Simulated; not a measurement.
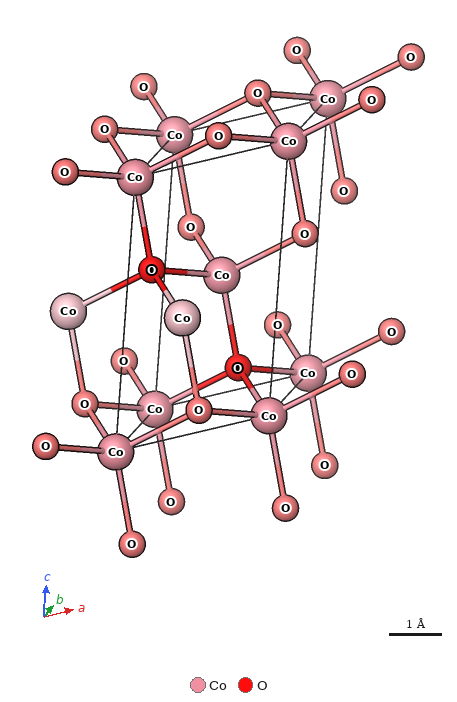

Fig. 1: The input geometry (ball-and-stick view of the reduced cell, seen slightly off an axis; neighbours outside the cell are drawn fainter). Near neighbours in the crystal (not all of them lie inside the picture): Co has 4 O at 1.86 to 1.91 Å; O has 4 Co at 1.86 to 1.91 Å.

CoO: single-point calculation

CoO (R3m, 4 atoms in the cell), computed with DFT PBE+U, scalar-relativistic, plane waves, PAW, Ueff = 3.32 eV on Co d, no spin polarisation.

The structure derives from a Materials Project entry. It belongs to a series of runs on one base structure; here: volume nm: 0.92 V/V0. Figures and captions count atoms from 1; the log counts them from 0 in places.

### Output
```
basis.fft_grid_basis auto: the FFT boxes are laid along the combinations [[1, -1, 0], [0, 1, 0], [0, -1, 1]] of the cell's own vectors, 3.117, 5.307 and 3.117 Å long. The dense box has 24×36×24 points. Along the cell's own vectors, as sized, it would have 36×36×36, 2.25 times as many. Of the 6 symmetry operations that the crystal satisfies within crystal.symmetry.tolerance (time reversal apart; of a slab, those that keep its plane) the dense box along the cell's own vectors carries 6, and the one as laid loses 4 of those. basis.fft_grid_basis: typed keeps the cell's own vectors: state it where this run's energies or levels are differenced outside the engine with another run's, or held beside a run that keeps those vectors. Those combinations have planes normal to reciprocal vector 3, as the cell's own vectors have. Each planar average written beside output.write_density, output.write_potential has a row for each plane of the box: 24. The volumetric files lie along those combinations, not along the cell's own vectors: a cube or XSF file states them, and fields.json those of NumPy files.
Co: projections on atomic orbitals take those of the free atom [Ne] 3s2 3p6 3d7 4s2, of charge +0.00 (hamiltonian.pseudopotentials.projection_atoms); the dataset's partial waves leave at most 1.4e-6 of an orbital's norm unspanned inside its sphere
O: projections on atomic orbitals take those of the free atom [He] 2s2 2p4, of charge +0.00 (hamiltonian.pseudopotentials.projection_atoms); the dataset's partial waves leave at most 1.9e-8 of an orbital's norm unspanned inside its sphere
Engine: dft, aarch64-unknown-linux-gnu
Pseudopotentials: kind: paw
Pseudopotential: Co, paw, valence charge 17, recommended cutoff 420 eV (normal), Co.paw
Pseudopotential: O, paw, valence charge 6, recommended cutoff 420 eV (normal), O.paw
Functional definition: PBE
  parameter kappa = 0.804
  parameter beta = 0.06672455060314922
  exchange = pbe_x(kappa = kappa, mu = beta*pi^2/3)
  correlation = pbe_c(beta = beta)
Crystal: 4 atoms, lattice volume = 41.994 Å³
Basis set: ecut = 420 eV, 821 PW (Γ), FFT grids on a1−a2, a2, −a2+a3, exchange–correlation on 48×72×48 points (8 copies of the dense FFT grid, shifted against one another)
Bands: 28, of which v1, the nominal top of the filled ones, is band 23 counted from 1 (22 counted from 0)
Symmetry: 6 space group operations
Space group: R3m (ITA 160), of the structure as read, at distance tolerance 3.5e-5 Å
k-points: 189 of 1728 (time reversal used)
Non-local potential: Co, projectors of the file, l = 0: 3, l = 1: 2, l = 2: 3, l = 3: 1
Non-local potential: O, projectors of the file, l = 0: 2, l = 1: 2, l = 2: 1
PAW form: soft (Blöchl's): semilocal exchange-correlation on the pseudo side does not see the compensation charge
PAW one-centre angular grid: Co, 590 points (default); XC on 64 Gauss nodes
PAW one-centre angular grid: O, 110 points (default); XC on 64 Gauss nodes
Initial density: superposition of atomic densities (chi_scale 0.1, normalization cell, long waves of neutral atoms under a Hubbard term (reshape's long-wave potential 0.00 eV rms, cloud 1.92 Å wide))
Initial wavefunctions: pseudopotential atomic-orbital guess
Functional: x = pbe(κ = 0.804, μ = 0.2195149727645171), c = pbe(β = 0.06672455060314922)
SCF iter   1: F=—  HF=-11386.076977 eV  |F-HF|=—  |Δ(HF+E_count)|=         —  Δρ=4.40e-1  dr2=6.42e1  ethr=3.10e-3  ⟨swp⟩=5.0  Hψ=18978  notcnv=0
preconditioner: auto → Kerker (q_TF=auto, 2.770 Å⁻¹)  [metal: Δε(μ)=0.003 eV  Ē_g=8.763 eV  σ=0.020 eV  W_gap=0.10  n_scr=16 (ndim 8)  ℏωp=31.4 eV  f_vac=0.000  D(μ)=4.01/eV (n_scr^D=48)]
SCF iter   2: F=—  HF=-11384.800948 eV  |F-HF|=—  |Δ(HF+E_count)|=    1.28e0  Δρ=3.97e-1  dr2=3.50e1  ethr=3.10e-3  ⟨swp⟩=4.0  Hψ=14932  notcnv=0  defer=112
SCF iter   3: F=—  HF=-11378.796243 eV  |F-HF|=—  |Δ(HF+E_count)|=    6.00e0  Δρ=6.95e-2  dr2=9.19e-1  ethr=3.10e-3  ⟨swp⟩=3.0  Hψ=13087  notcnv=0  defer=105
SCF iter   4: F=—  HF=-11379.205456 eV  |F-HF|=—  |Δ(HF+E_count)|=   4.09e-1  Δρ=1.87e-1  dr2=1.43e1  ethr=2.00e-3  ⟨swp⟩=2.3  Hψ=10579  notcnv=0  defer=107  recentre
SCF iter   5: F=—  HF=-11379.276328 eV  |F-HF|=—  |Δ(HF+E_count)|=   7.09e-2  Δρ=2.09e-1  dr2=1.78e1  ethr=2.00e-3  ⟨swp⟩=2.3  Hψ=8952  notcnv=0  defer=111
SCF iter   6: F=—  HF=-11378.881186 eV  |F-HF|=—  |Δ(HF+E_count)|=   3.95e-1  Δρ=1.65e-2  dr2=6.87e-2  ethr=2.00e-3  ⟨swp⟩=2.1  Hψ=7302  notcnv=0  defer=111
SCF iter   7: F=—  HF=-11378.897764 eV  |F-HF|=—  |Δ(HF+E_count)|=   1.66e-2  Δρ=1.54e-2  dr2=8.44e-2  ethr=1.49e-4  ⟨swp⟩=2.1  Hψ=10132  notcnv=0  defer=107
SCF iter   8: F=—  HF=-11378.893481 eV  |F-HF|=—  |Δ(HF+E_count)|=   4.28e-3  Δρ=6.38e-3  dr2=1.34e-2  ethr=1.49e-4  ⟨swp⟩=2.0  Hψ=6025  notcnv=0  defer=107
SCF iter   9: F=—  HF=-11378.892520 eV  |F-HF|=—  |Δ(HF+E_count)|=   9.60e-4  Δρ=1.96e-3  dr2=9.81e-4  ethr=2.92e-5  ⟨swp⟩=2.1  Hψ=8392  notcnv=0  defer=107
SCF iter  10: F=—  HF=-11378.892759 eV  |F-HF|=—  |Δ(HF+E_count)|=   2.39e-4  Δρ=6.13e-4  dr2=1.22e-4  ethr=2.13e-6  ⟨swp⟩=2.0  Hψ=8396  notcnv=0  defer=107
SCF iter  11: F=—  HF=-11378.892831 eV  |F-HF|=—  |Δ(HF+E_count)|=   7.25e-5  Δρ=8.35e-4  dr2=3.01e-4  ethr=2.64e-7  ⟨swp⟩=2.0  Hψ=7984  notcnv=0  defer=107
SCF iter  12: F=—  HF=-11378.892816 eV  |F-HF|=—  |Δ(HF+E_count)|=   1.57e-5  Δρ=8.07e-4  dr2=2.74e-4  ethr=2.64e-7  ⟨swp⟩=2.0  Hψ=6260  notcnv=0  defer=107
SCF iter  13: F=—  HF=-11378.892810 eV  |F-HF|=—  |Δ(HF+E_count)|=   5.65e-6  Δρ=1.15e-4  dr2=4.89e-6  ethr=2.64e-7  ⟨swp⟩=1.0  Hψ=5185  notcnv=0  defer=107
SCF iter  14: F=—  HF=-11378.892808 eV  |F-HF|=—  |Δ(HF+E_count)|=   1.80e-6  Δρ=1.97e-4  dr2=1.60e-5  ethr=1.06e-8  ⟨swp⟩=1.0  Hψ=5187  notcnv=0  defer=107
SCF iter  15: F=—  HF=-11378.892809 eV  |F-HF|=—  |Δ(HF+E_count)|=   1.04e-6  Δρ=3.62e-4  dr2=5.53e-5  ethr=1.06e-8  ⟨swp⟩=1.2  Hψ=5221  notcnv=0  defer=107  recentre
SCF iter  16: F=—  HF=-11378.892808 eV  |F-HF|=—  |Δ(HF+E_count)|=   8.07e-7  Δρ=2.48e-5  dr2=8.58e-8  ethr=2.17e-10  ⟨swp⟩=10.1  Hψ=37076  notcnv=0
SCF iter  17: F=—  HF=-11378.892809 eV  |F-HF|=—  |Δ(HF+E_count)|=   2.66e-7  Δρ=6.06e-5  dr2=1.38e-6  ethr=1.87e-10  ⟨swp⟩=9.2  Hψ=36395  notcnv=0  recentre
SCF iter  18: F=—  HF=-11378.892809 eV  |F-HF|=—  |Δ(HF+E_count)|=   3.50e-7  Δρ=1.75e-4  dr2=1.30e-5  ethr=1.87e-10  ⟨swp⟩=2.0  Hψ=9514  notcnv=0
SCF iter  19: F=—  HF=-11378.892809 eV  |F-HF|=—  |Δ(HF+E_count)|=   3.13e-7  Δρ=9.24e-5  dr2=3.27e-6  ethr=1.87e-10  ⟨swp⟩=2.1  Hψ=9585  notcnv=0
SCF iter  20: F=—  HF=-11378.892810 eV  |F-HF|=—  |Δ(HF+E_count)|=   3.90e-7  Δρ=1.65e-4  dr2=1.15e-5  ethr=1.87e-10  ⟨swp⟩=2.0  Hψ=9527  notcnv=0  recentre
SCF iter  21: F=—  HF=-11378.892810 eV  |F-HF|=—  |Δ(HF+E_count)|=   2.14e-7  Δρ=2.97e-5  dr2=3.13e-7  ethr=1.87e-10  ⟨swp⟩=2.1  Hψ=6767  notcnv=0
SCF iter  22: F=—  HF=-11378.892810 eV  |F-HF|=—  |Δ(HF+E_count)|=   3.01e-7  Δρ=2.17e-5  dr2=1.92e-7  ethr=1.87e-10  ⟨swp⟩=2.8  Hψ=9891  notcnv=0
SCF iter  23: F=—  HF=-11378.892810 eV  |F-HF|=—  |Δ(HF+E_count)|=   1.80e-8  Δρ=1.90e-5  dr2=1.56e-7  ethr=1.87e-10  ⟨swp⟩=2.7  Hψ=9076  notcnv=0
SCF iter  24: F=-11378.892810 eV  HF=-11378.892810 eV  |F-HF|=1.33e-8  |Δ(HF+E_count)|=   2.80e-9  Δρ=6.37e-6  dr2=1.58e-8  ethr=1.87e-10  ⟨swp⟩=7.0  Hψ=32076  notcnv=0
SCF 1 converged in 24 iterations: F = -11378.892810 eV  dr2 = 1.58e-8
  greatest PAW one-centre occupation: 1.001 electrons in one spin orbital (limit 2), on the Co atom at site 0 (counted from 0), in its partial waves of l = 1
```

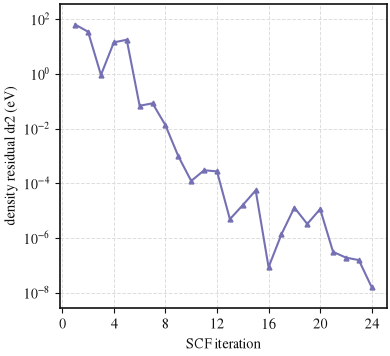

Fig. 2: Convergence of the self-consistent field: density residual dr2 against the SCF iteration. The residual falls unevenly and jumps up by a factor of two or more 7 times on the way down.

```
SCF converged after 24 iterations
Free energy (F): -11378.892810 eV
Harris-Foulkes:  -11378.892810 eV  (|F-HF|=1.33e-8)
Internal energy: -11378.891227 eV  (E = F + TS)
E sigma→0 (E₀):  -11378.892018 eV
Entropy (-TS):   -0.001583 eV (-0.396 meV/atom)
Fermi energy:    12.431585 eV
--- Per-component energies (eV) ---
  E_band       = -684.073060
  E_kinetic    = 1246.727952
  E_local      = -7523.393548  (includes V_loc(G=0)·N_el)
  E_nonlocal   = 1025.627933
  E_hartree    = 3116.517314
  E_xc         = -459.269729
  E_vxc        = -590.403783  (∫ρ·V_xc dr)
  E_hubbard    = 5.166911  (on-site DFT+U / exact-exchange correction)
  E_vhub       = -15.119402  (the Hubbard potential's part of the band-sum identity)
  E_paw        = -3353.843981  (= ΣΔE_a)
  E_vpaw       = -1060.552833  (= ΣTr[D̂ρ^β])
  E_aug_tail   = 0.004643  (compensation charges beyond the density's cutoff)
  E_ewald      = -5436.428721
  E_smearing   = -0.001583  (= −TS)
  E_closure    = 0.000000  (closes the sum)
  Σ components = -11378.892810   (vs F -11378.892810, Δ=0.00e0)
--- Forces (eV/Å), atoms counted from 1 ---
  atom   1  Co     0.00000000    -0.00000000     0.34012105
  atom   2  Co     0.00000000    -0.00000000     0.31933366
  atom   3  O      0.00000000     0.00000000    -0.34660324
  atom   4  O      0.00000000     0.00000000    -0.31284101
  max |Σ_I F_I| component: 1.05e-5 eV/Å
--- Stress (GPa, compression-positive) ---
       -1.580856       0.000000       0.000000
        0.000000      -1.580856      -0.000000
        0.000000      -0.000000       0.146036
  P = ⅓ Tr σ = -1.0052 GPa (-10.052 kbar)
--- Band table (eV; the first three rows and the last of 189) ---
  k-point 0: bands = ["-82.1743", "-82.1701", "-45.6603", "-45.6199", "-45.4428", "-45.4428", "-45.4362", "-45.4362", "-8.4356", "-7.6861", "4.8570", "5.9894", "6.0126", "6.0126", "6.2950", "6.2950", "10.0151", "10.0151", "10.3238", "10.3238", "11.1927", "12.7989", "12.7989", "12.9185", "13.8772", "13.8772", "14.0673", "18.7232"]
  k-point 1: bands = ["-82.1741", "-82.1700", "-45.6595", "-45.6204", "-45.4444", "-45.4431", "-45.4380", "-45.4367", "-8.3940", "-7.6714", "4.9155", "5.8860", "6.0108", "6.0333", "6.2270", "6.3194", "9.9886", "10.0296", "10.3030", "10.3250", "11.1584", "12.6813", "12.7800", "13.1184", "13.8126", "13.8573", "14.0212", "18.9942"]
  k-point 2: bands = ["-82.1736", "-82.1698", "-45.6572", "-45.6217", "-45.4487", "-45.4440", "-45.4430", "-45.4382", "-8.2772", "-7.6328", "5.0699", "5.5890", "6.0577", "6.0616", "6.0917", "6.3820", "9.9250", "10.0760", "10.2595", "10.2892", "11.0975", "12.4097", "12.7205", "13.2218", "13.6238", "13.8283", "14.2695", "19.6740"]
  k-point 188: bands = ["-82.1734", "-82.1707", "-45.6460", "-45.6342", "-45.4404", "-45.4404", "-45.4386", "-45.4386", "-8.0676", "-8.0665", "5.2245", "5.2267", "6.1872", "6.1872", "6.1906", "6.1906", "10.0074", "10.0074", "10.0140", "10.0140", "12.5486", "12.5591", "13.4571", "13.4571", "13.4616", "13.4616", "15.5743", "15.5784"]
Occupation matrices written to [file]
```

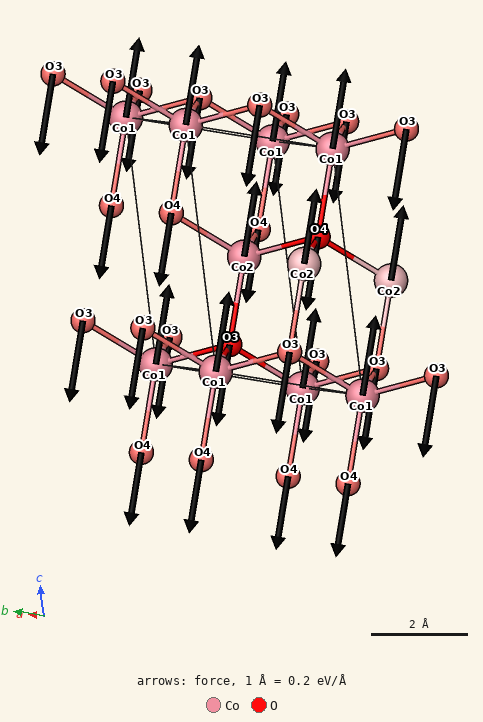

Fig. 3: Forces on the atoms as black arrows (ball-and-stick view of the reduced cell, seen at an oblique angle; neighbours outside the cell are drawn fainter; atoms are numbered from 1 in the order of the input). The largest act on O3 (0.35 eV/Å); Co1 (0.34 eV/Å); Co2 (0.32 eV/Å); O4 (0.31 eV/Å). The geometry is not a stationary point of this energy.

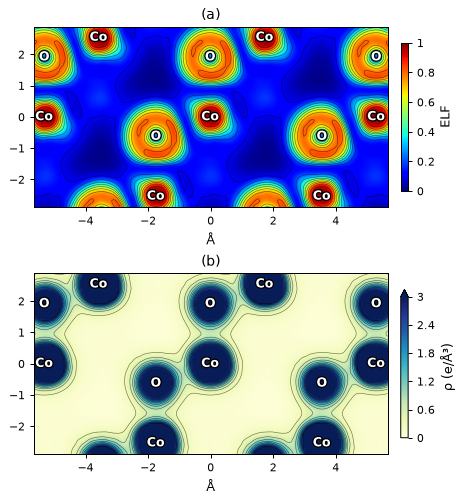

Fig. 4: (a) ELF; (b) valence electron density on the (101̄) plane of the calculation cell. Co–O (1.86 Å): the density is about 0.85 e/Å³ at the midpoint; the ELF is about 0.20 at the midpoint (a polar contact without a shared pair, in a metal). Co–O (1.91 Å): the density is about 0.75 e/Å³ at the midpoint; the ELF is about 0.20 at the midpoint; a polar contact without a shared pair, in a metal. Away from the nuclei the density in this plane falls to 0.03 e/Å³ at its lowest. The strong features right at Co lie inside the PAW spheres (semicore, d or f shells) and say nothing about bonding. Core electrons are frozen (PAW), so the fields are smoothed inside the atomic spheres.

This output came from the following input.

### The input
```yaml
crystal:
  lattice:
    - [1.5583011152, 0.8996855683, 4.9922418214]
    - [-1.5583011152, 0.8996855683, 4.9922418214]
    - [0.0, -1.7993711367, 4.9922418214]
  atoms:
    - { symbol: Co, position: [0.99948773, 0.99948773, 0.99948773] }
    - { symbol: Co, position: [0.49949059, 0.49949059, 0.49949059] }
    - { symbol: O, position: [0.37549553, 0.37549553, 0.37549553] }
    - { symbol: O, position: [0.8755255, 0.8755255, 0.8755255] }
basis:
  ecutwfc: 420
kpoints:
  mp_grid: { grid: [12, 12, 12] }
hamiltonian:
  xc: pbe
  hubbard: { sites: [{ species: Co, l: d, u_eff: 3.32 }] }
scf:
  occupations: { method: gaussian, width: 0.02 }
output:
  forces: true
  stress: true
  eigenvalues: true
  write_density: true
  write_potential: true
  elf: true
  volumetric_format: npy
```

Launch command:
```bash
dft run input.yaml --threads 1 --pin off --max-ram 2560MiB --backend cpu --events-out ev --progress --plain --runs-dir out
```

### Key numbers

| quantity | value |
| --- | --- |
| outcome | converged |
| space group (tolerance 0.01 Å) | R3m (160) |
| electrons treated | 46 |
| free energy | −11378.8928 eV |
| Fermi energy | 12.432 eV |
| gap on the k-point mesh | none (metallic) |
| pressure | −1.01 GPa |
| largest force (length of the vector) | 0.347 eV/Å |
| hardware | 1 thread of Arm Neoverse V2, 24 GiB of memory available, shared host |
| wall time | 60 s |
| peak memory | 0.58 GiB |

### Notes

The run has no spin polarisation, so a magnetic state may lie lower.
